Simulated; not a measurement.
# Optical spectrum of SrH2O2 (model structure), level by level

How far do the settings move the optical read-outs of SrH2O2 (model structure)? The structure is a model built here, which may or may not match a known phase.

Method: DFT, PBE, plane-wave PAW, default files, scalar-relativistic, independent-particle optical response without local fields.

## Step 1: The starting structure

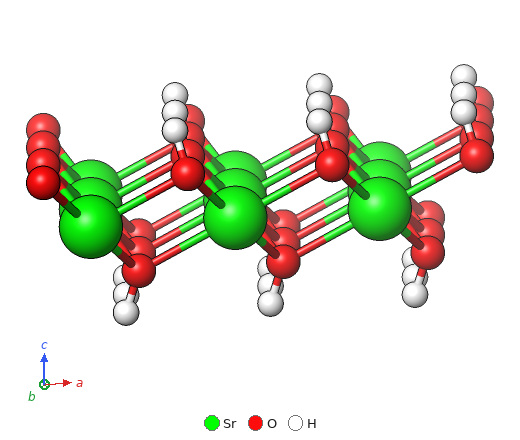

The cell as given, nearly edge on (strontium green, oxygen red, hydrogen white). 3×3×1 cells are drawn. Bonds to atoms that aren't drawn are left out. Some periodic images of atoms are drawn too.

The cell holds 5 atoms: 1 Sr, 2 O and 2 H. Cell: a = 3.801 Å, b = 3.801 Å, c = 32.465 Å, α = 90.0°, β = 90.0°, γ = 59.2°. All Ca replaced by Sr in a single layer of CaH2O2. Vacuum lies along c. The height across the vacuum is the one that the program set for its solve, not the one typed.

Coordinates:

```cif
data_structure
_symmetry_space_group_name_H-M 'P 1'
_symmetry_Int_Tables_number 1
_cell_length_a 3.8012
_cell_length_b 3.8012
_cell_length_c 32.4652
_cell_angle_alpha 90.000
_cell_angle_beta 90.000
_cell_angle_gamma 59.240
_cell_volume 403.10
loop_
_atom_site_label
_atom_site_type_symbol
_atom_site_fract_x
_atom_site_fract_y
_atom_site_fract_z
_atom_site_occupancy
Sr1 Sr 0.32933 0.33209 0.31020 1
O2 O 0.00000 0.00000 0.34709 1
O3 O 0.66142 0.66142 0.27330 1
H4 H 0.91172 0.08851 0.37692 1
H5 H 0.57292 0.74970 0.24347 1
```

## Step 2: Relaxation

Spectra hang on bond lengths, so the cell is first brought to its minimum.

This step: DFT, PBE, plane-wave PAW, default files, scalar-relativistic, relaxation.

Contents of input.yaml:

```yaml
crystal:
  lattice:
    - [3.80118801, 0.0, 0.0]
    - [1.94411351, 3.26641286, 0.0]
    - [0.0, 0.0, 20.14121473]
  atoms:
    - { symbol: Sr, position: [0.32933318, 0.33209018, 0.5] }
    - { symbol: O, position: [0.0, 0.0, 0.55946762] }
    - { symbol: O, position: [0.66142336, 0.66142336, 0.44053238] }
    - { symbol: H, position: [0.91172372, 0.08850572, 0.60755572] }
    - { symbol: H, position: [0.57291764, 0.74969964, 0.39244428] }
  periodic: [true, true, false]
kpoints:
  mp_grid: { grid: [8, 8, 1] }
scf:
  occupations: { method: fermi_dirac, width: 0.05 }
hamiltonian:
  xc: pbe
  pseudopotentials: { kind: paw }
output:
  forces: true
  stress: true
relax:
  f_tol: 0.02
  max_steps: 50
  cell: {}
```

Run with:

```bash
> dft run input.yaml --threads 4 --pin off --max-ram 8192MiB --backend cpu --events-out ev --progress --plain --runs-dir out
```

Numbers of over 12 decimals in the logs are rounded to 6 here.

Output:

```text
[...]
cell:  # Å, volume = 430.1744 Å³
    - [3.911835, -0.025306, 0]
    - [1.978958, 3.374437, 0]
    - [0, 0, 32.465211]
  atoms:
    - { symbol: Sr, position: [0.295091, 0.366332, 0.310197] }
    - { symbol: O, position: [-0.038237, 0.033045, 0.346615] }
    - { symbol: O, position: [0.628378, 0.699660, 0.273779] }
    - { symbol: H, position: [0.961793, 0.033051, 0.376426] }
    - { symbol: H, position: [0.628373, 0.699630, 0.243967] }
[key lines of the parts left out:]
SCF converged after 6 iterations
Free energy (F): -4714.988962 eV
Fermi energy:    -3.097766 eV
P = ½ c Tr σ = 0.0146 N/m
```

It took 17 s on 4 threads of Intel Xeon 6975P-C (Granite Rapids), shared host; peak memory 0.72 GiB.

With the open boundary the program solves in a cell lengthened to 32.5 Å along the normal; volumes below are of that cell.

Relaxation path:

```tsv
step	energy less that of the first step (eV)	largest force component (eV/Å)	volume (Å³)
1	0.0000	2.3342	403.10
2	-0.0834	2.1442	416.66
3	0.0660	4.1933	411.45
4	-0.2056	0.5028	418.74
5	-0.2166	0.0142	427.16
6	-0.2172	0.0022	426.48
7*	-0.2342	0.0047	426.48
8	-0.2336	0.0010	429.36
9	-0.2332	0.0044	430.17
10*	-0.2353	0.0047	430.17
```

Relaxation steps marked * repeat the geometry before them on a plane-wave basis chosen anew for their cell, so energy and pressure can jump there. Relaxation step 3 was tried and not accepted.

The run keeps the 2 symmetry operations that it works with, so distortions that break them were not tested.

```tsv
cell as run	before	after	change
a (Å)	3.801	3.912	+2.9 %
b (Å)	3.801	3.912	+2.9 %
γ (°)	59.24	59.98	+1.3 %
```

The atoms that moved most (Å, along periodic axes as changes of fractional coordinates times the final cell, across vacuum about the mean position):

```tsv
atom	dx	dy	dz	length
H5	0.118	-0.170	0.016	0.208
H4	0.086	-0.188	-0.016	0.208
O2	-0.084	0.112	-0.015	0.141
O3	-0.054	0.130	0.015	0.141
Sr1	-0.066	0.116	0.000	0.134
```

Final coordinates:

```xyz
5
Lattice="3.9118 -0.0253 0.0000 1.9790 3.3744 0.0000 0.0000 0.0000 32.4652" Properties=species:S:1:pos:R:3
Sr    1.8793    1.2287   10.0706
O    -0.0842    0.1125   11.2529
O     3.8427    2.3451    8.8883
H     3.8278    0.0872   12.2208
H     3.8426    2.3450    7.9204
```

The relaxation ends with a largest force component of 0.0047 eV/Å.

## Step 3: Spectrum

With the density converged, the vertical transitions are summed over the zone.

This step: DFT, PBE, plane-wave PAW, default files, scalar-relativistic, independent-particle optical response without local fields.

Contents of input.yaml:

```yaml
crystal:
  lattice:
    - [3.9118354092, -0.0253062098, 0.0]
    - [1.9789580308, 3.3744365137, 0.0]
    - [0.0, 0.0, 19.3]
  atoms:
    - { symbol: Sr, position: [0.2950910028, 0.3663323572, 0.5] }
    - { symbol: O, position: [-0.0382369743, 0.0330451949, 0.561260097] }
    - { symbol: O, position: [0.6283781651, 0.6996603343, 0.438739903] }
    - { symbol: H, position: [0.9617930778, 0.0330507313, 0.6114071465] }
    - { symbol: H, position: [0.6283726287, 0.6996302822, 0.3885928535] }
kpoints:
  mp_grid: { grid: [8, 8, 1] }
scf:
  occupations: { method: fixed }
hamiltonian:
  xc: pbe
  pseudopotentials: { kind: paw }
output:
  optics:
    e_range: [0, 15]
    de: 0.05
    sigma: 0.15
    nscf_kmesh: { grid: [12, 12, 1] }
    bands: { spectra_wanted_up_to: 15 }
```

Output:

```text
[...]
Crystal: 5 atoms, lattice volume = 255.731 Å³
Basis set: ecut = 420 eV, 5033 PW (Γ)
Bands: 17, of which v1, the nominal top of the filled ones, is band 12 counted from 1 (11 counted from 0)
[...]
k-points: 21 of 64 (time reversal used)
[...]
SCF 1 converged in 10 iterations: F = -4714.989031 eV  dr2 = 3.25e-13
[...]
SCF converged after 10 iterations
Free energy (F): -4714.989031 eV
[...]
Fermi energy:    -3.045859 eV
[...]
(head of the table of spectra)
# eps_inf(xx yy zz) = 1.441440 1.441414 1.412948
# eps_inf_bands = all
# eps_inf_summed_bands(xx yy zz) = 1.412362 1.412334 1.390912
# eps_inf_completed(xx yy zz) = 1.441440 1.441414 1.412948
# k_sum = mesh_cells
# eps2_relative_error = 0.0007
# eps_inf_relative_error = 0.0050
# f_sum_n_eff(xx yy zz) = 13.891516 13.890810 15.850239 of n_electrons = 24.000000
# f_sum_n_eff_momentum_only(xx yy zz) = 15.119371 15.119610 17.004858
# n_bands = 61
# n_bands_set_by = photon_energy
# valid_up_to_ev = 19.947145
# evaluated_top_ev = 55.050000
# all_electron_strengths = true
# band_completion = completed
# lanczos_steps = 8
# wanted_up_to_ev = 15.000000
# change_inside_cells = 0.0005 (estimated)
```

The job ended after 18 s (4 threads; peak memory 1.2 GiB; 71 s of CPU time).

Read-outs, printed or worked out from the files:

```
static polarisability along x                         : 0.6780 Å
onset (0.5 % absorbance, or the direct gap if higher) : 3.716 eV
strongest absorbance peak                             : 11.56 eV
peak absorbance                                       : 10.01 %
least direct gap on the mesh                          : 3.716 eV
bands summed                                          : 61
spectra valid up to                                   : 19.95 eV
program's estimate of the k-sum error in Im epsilon   : 0.07 %
electrons in the f-sum                                : 13.89
```

The absorbance of the free sheet, E ∥ x or y has structure finer than the step of the table below, so its rows give means over 1 eV, whole bins alone (the curve runs from 0 to 15 eV). Peaks (eV: height): 7.9: 4.75, 11.6: 10.0.

Absorbance of the free sheet, E ∥ x or y against photon energy; means over each step:

```tsv
photon energy (eV)	absorbance of the free sheet, E ∥ x or y (%)
3	9.4e-4
4	0.691
5	0.890
6	1.06
7	3.27
8	3.82
9	2.83
10	4.25
11	7.90
12	5.58
13	2.92
14	2.50
```

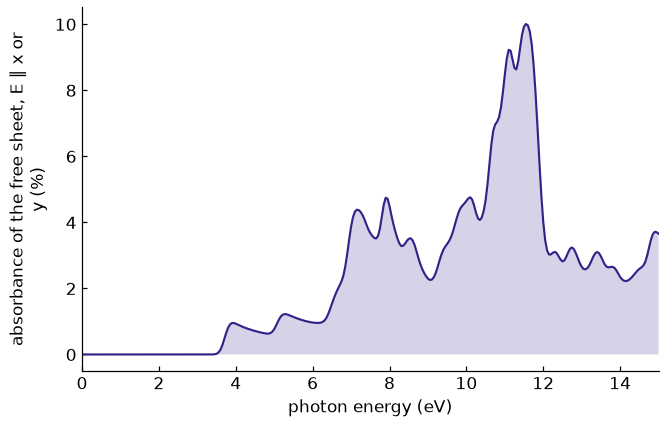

Absorbance of the free sheet, E ∥ x or y, plotted against photon energy.

## Step 4: Settings drawn wide

A run with unusual but legal settings.

This step: DFT, LDA, plane-wave PAW, default files, scalar-relativistic, independent-particle optical response without local fields.

input.yaml: that of step 3 with these lines changed.

```diff
@@ -14,6 +14,7 @@
 scf:
-  occupations: { method: fixed }
+  occupations: { method: gaussian, width: 0.05 }
 hamiltonian:
-  xc: pbe
+  xc: lda
   pseudopotentials: { kind: paw }
+  dispersion: d3bjatm
 output:
```

Output:

```text
Warning: the engine holds no damping parameters fitted to this dispersion correction and functional, so the run takes those fitted to pbe (hamiltonian.dispersion, under Limitations)
[...]
Crystal: 5 atoms, lattice volume = 255.731 Å³
Basis set: ecut = 420 eV, 5033 PW (Γ)
Bands: 17, of which v1, the nominal top of the filled ones, is band 12 counted from 1 (11 counted from 0)
[...]
k-points: 21 of 64 (time reversal used)
[...]
SCF 1 converged in 9 iterations: F = -4590.315136 eV  dr2 = 8.07e-13
[...]
SCF converged after 9 iterations
Free energy (F): -4590.315136 eV
[...]
Fermi energy:    -1.438158 eV
[...]
(head of the table of spectra)
# eps_inf(xx yy zz) = 1.466538 1.466510 1.422317
# eps_inf_bands = all
# eps_inf_summed_bands(xx yy zz) = 1.437609 1.437580 1.400136
# eps_inf_completed(xx yy zz) = 1.466538 1.466510 1.422317
# k_sum = mesh_cells
# eps2_relative_error = 0.0007
# eps_inf_relative_error = 0.0049
# f_sum_n_eff(xx yy zz) = 13.928168 13.927579 15.834082 of n_electrons = 24.000000
# f_sum_n_eff_momentum_only(xx yy zz) = 15.220275 15.218746 17.023805
# n_bands = 60
# n_bands_set_by = photon_energy
# valid_up_to_ev = 19.943903
# evaluated_top_ev = 54.850000
# all_electron_strengths = true
# band_completion = completed
# lanczos_steps = 8
# wanted_up_to_ev = 15.000000
# change_inside_cells = 0.0005 (estimated)
```

Run time: 18 s. Hardware: 4 threads; peak memory 1.2 GiB; 68 s of CPU time.

This step gave:

* static polarisability along x: 0.7165 Å
* onset (0.5 % absorbance, or the direct gap if higher): 3.719 eV
* strongest absorbance peak: 11.64 eV
* peak absorbance: 9.669 %
* least direct gap on the mesh: 3.719 eV
* bands summed: 60
* spectra valid up to: 19.94 eV
* electrons in the f-sum: 13.93

The absorbance of the free sheet has structure finer than the step of the table below, so its rows give means over 1 eV, whole bins alone (the curve runs from 0 to 15 eV). Peaks (eV: height): base run 7.9: 4.75, 11.6: 10.0; settings drawn wide 7.8: 4.58, 11.7: 9.67.

The runs together. The absorbance of the free sheet by photon energy; means over each step:

```tsv
photon energy (eV)	base run (%)	settings drawn wide (%)
2	0	0
3	9.4e-4	0.00101
4	0.691	0.829
5	0.890	1.02
6	1.06	1.41
7	3.27	3.76
8	3.82	3.87
9	2.83	2.69
10	4.25	4.39
11	7.90	8.11
12	5.58	5.55
13	2.92	3.25
14	2.50	2.29
```

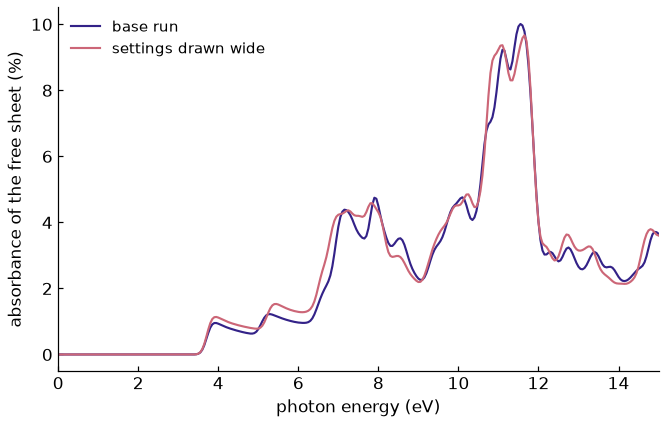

Absorbance of the free sheet, plotted against photon energy.

The static polarisability goes from 0.678 to 0.717 Å, the least direct gap stays at 3.72 eV, the onset stays at 3.72 eV and the strongest peak stays at 11.6 eV, at about the same cost.

## Step 5: Uniaxial strain, x +2.0 %

Deforming the cell changes overlaps and with them gaps and oscillator strengths.

This step: DFT, PBE, plane-wave PAW, default files, scalar-relativistic, independent-particle optical response without local fields.

input.yaml, the sections that differ from step 4:

```yaml
crystal:
  lattice:
    - [3.9900721173, -0.0253062098, 0.0]
    - [2.0185371914, 3.3744365137, 0.0]
    - [0.0, 0.0, 19.3]
  atoms:
    - { symbol: Sr, position: [0.2950910028, 0.3663323572, 0.5] }
    - { symbol: O, position: [-0.0382369743, 0.0330451949, 0.561260097] }
    - { symbol: O, position: [0.6283781651, 0.6996603343, 0.438739903] }
    - { symbol: H, position: [0.9617930778, 0.0330507313, 0.6114071465] }
    - { symbol: H, position: [0.6283726287, 0.6996302822, 0.3885928535] }
scf:
  occupations: { method: fixed }
hamiltonian:
  xc: pbe
  pseudopotentials: { kind: paw }
# kpoints, output: as in step 4
```

Output:

```text
[...]
Crystal: 5 atoms, lattice volume = 260.846 Å³
Basis set: ecut = 420 eV, 5153 PW (Γ)
Bands: 17, of which v1, the nominal top of the filled ones, is band 12 counted from 1 (11 counted from 0)
[...]
k-points: 34 of 64 (time reversal used)
[...]
SCF 1 converged in 11 iterations: F = -4714.981341 eV  dr2 = 8.10e-13
[...]
SCF converged after 11 iterations
Free energy (F): -4714.981341 eV
[...]
Fermi energy:    -3.074419 eV
[...]
(head of the table of spectra)
# eps_inf(xx yy zz) = 1.438854 1.437148 1.406232
# eps_inf_bands = all
# eps_inf_summed_bands(xx yy zz) = 1.409846 1.408101 1.384092
# eps_inf_completed(xx yy zz) = 1.438854 1.437148 1.406232
# k_sum = mesh_cells
# eps2_relative_error = 0.0007
# eps_inf_relative_error = 0.0050
# f_sum_n_eff(xx yy zz) = 13.829829 13.830130 15.789224 of n_electrons = 24.000000
# f_sum_n_eff_momentum_only(xx yy zz) = 15.067271 15.064862 16.951561
# n_bands = 61
# n_bands_set_by = photon_energy
# valid_up_to_ev = 19.691347
# evaluated_top_ev = 54.950000
# all_electron_strengths = true
# band_completion = completed
# lanczos_steps = 8
# wanted_up_to_ev = 15.000000
# change_inside_cells = 0.0005 (estimated)
```

Run time: 30 s. Hardware: 4 threads; peak memory 1.6 GiB; 2 min of CPU time.

Numbers from this step:

- static polarisability along x: 0.6740 Å
- onset (0.5 % absorbance, or the direct gap if higher): 3.712 eV
- strongest absorbance peak: 11.32 eV
- peak absorbance: 9.398 %
- least direct gap on the mesh: 3.690 eV
- bands summed: 61
- spectra valid up to: 19.69 eV
- electrons in the f-sum: 13.83

The atoms keep their fractional positions in the strained cell; they aren't relaxed.

The static polarisability goes from 0.678 to 0.674 Å, the least direct gap goes from 3.72 to 3.69 eV, the onset hardly moves (3.716 to 3.712 eV) and the strongest peak goes from 11.6 to 11.3 eV, at 1.6 times the base run's time.

## Step 6: Cost and result

Times are for 4 threads of Intel Xeon 6975P-C (Granite Rapids), shared host. The runs compared:

```tsv
no.	run	static polarisability along x (Å)	strongest absorbance peak (eV)	least direct gap on the mesh (eV)	onset (0.5 % absorbance, or the direct gap if higher) (eV)	time	memory (GiB)
1	spectrum	0.6780	11.56	3.716	3.716	18 s	1.2
2	settings drawn wide	0.7165	11.64	3.719	3.719	18 s	1.2
3	uniaxial strain, x +2.0 %	0.6740	11.32	3.690	3.712	30 s	1.6
```

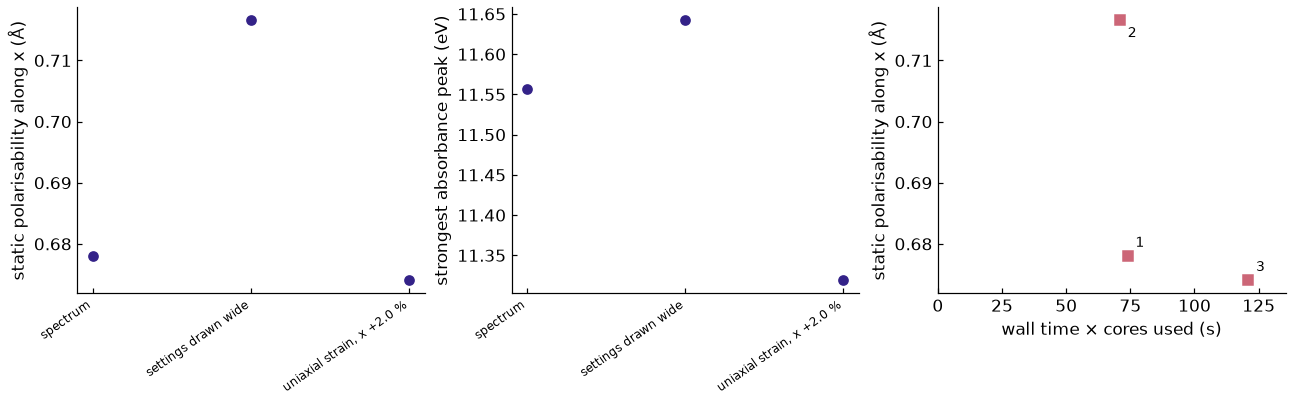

The series as plots; the last panel sets the first result against cost, with the runs numbered as in the table.

## Step 7: Summary of results

```yaml
static_polarisability_along_x: 0.678 Å
onset_0p5_absorbance_or_the_direct_gap_if_higher: 3.72 eV
strongest_absorbance_peak: 11.6 eV
peak_absorbance: 10.0 %
```

What this shows: The static polarisability moves most in “settings drawn wide” (+6 %). It changes by under 1 % in “uniaxial strain, x +2.0 %”. In the base run the highest peak of the absorbance is 10.0 % of normally incident light, at 11.56 eV (E ∥ x, up to 15 eV). Across the runs of step 6 the static polarisability along x runs from 0.674 Å (uniaxial strain, x +2.0 %) to 0.717 Å (settings drawn wide), while the wall time spans a factor of 1.7. Excitons and phonon-assisted transitions are missing, and so are local fields; PBE gaps are as a rule too small, which pulls the onset down and the polarisability up. In the base run ε includes the program's bounded estimate of what the bands above those summed add. In the base run the cell is 19.3 Å high, and the in-plane polarisability is (ε − 1) times that height over 4π; a run in another cell uses its own height.

[Logs are printed without paths, hosts, clocks, repeated set-up lines and the standing remarks that a program may print on its own settings, such as how far it seeks lower states.]

[Hosts, paths, dates, database ids (printed as entryN), source tags and the programs' standing remarks are cut or masked in the printed files.]
